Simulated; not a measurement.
# Energy cuts through the bands of monolayer CaHI

A single sheet of CaHI, cut from the crystal (space group P4/nmm), with relaxed atoms (a = 3.918 Å in the plane). On the left, the states along lines of the zone; on the right, cuts at fixed wave vector, each scaled to its own maximum. Computed with PBEsol (a plane-wave cutoff of 420 eV and 8 × 8 × 1 k-points). Zero is the highest filled state on the path.

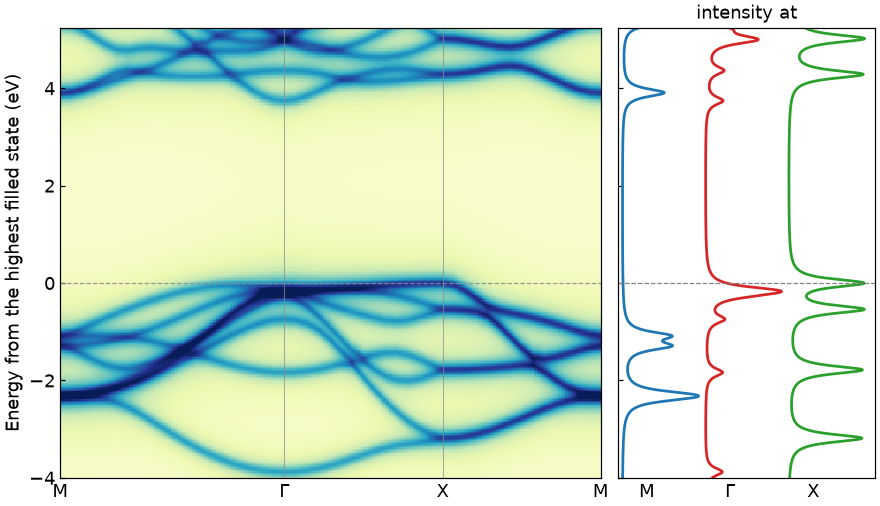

The highest filled state on the path lies at X, the lowest empty one at Γ: an indirect gap of 3.74 eV, with 3.89 eV for the smallest vertical step, at Γ. The curve at M has its uppermost filled peaks at −1.09 and −1.29 eV.

For this picture levels are drawn 200 meV wide (full width at half height), and joined by number between the computed points, so a crossing can look like a narrow gap; dark means much weight. No photoemission matrix elements are included. Photoemission itself sees only the part below zero. Whether CaHI takes this crystal structure at room conditions isn't tested here. Gaps from this functional are too small as a rule. Spin–orbit coupling is left out; a second run with it takes the gap on the mesh from 3.74 to 3.56 eV.

The run (SCF, states at listed k-points, fields at the nuclei and DOS, PBEsol, CaHI, 6 atoms, k-mesh 8×8×1, cutoff 420 eV) took 19 s on 2 threads of Arm Neoverse V2, shared host.
